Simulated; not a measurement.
# Atoms in ZnCl₂

ZnCl₂ (space group I4̄2d, No. 122), with a = 5.893 Å and c = 10.045 Å. Cell and atoms were relaxed with PBE.

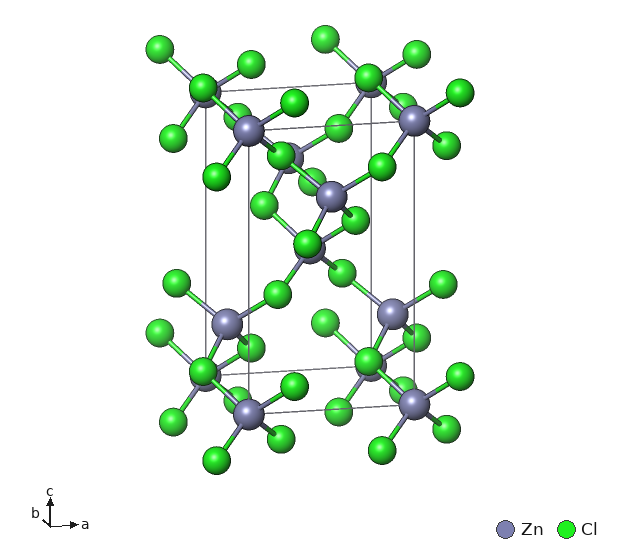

The frame is the conventional cell. Atoms beyond the cell are drawn where they complete the neighbours of those inside.

**By how many Cl atoms is Zn surrounded, and in which shape?** Four Cl, at the corners of a tetrahedron, 2.30 Å away.

**And seen from Cl: to which atoms is it bound?** To two Zn.

**Which formula do these two numbers give?** Each Zn has 4 bonds to Cl and each Cl has 2 to Zn, so there are 4/2 = 2 Cl for each Zn: ZnCl₂.

The structure is taken as given: this run doesn't tell whether it is the form that the compound takes at room conditions.

Measured cost: 1.9 min on 1 thread of Intel Xeon Platinum 8259CL at 2.50GHz (Skylake/Cascade Lake), shared host (cell relaxation, PBE, ZnCl2, 6 atoms, k-mesh 7×7×7, cutoff 420 eV).
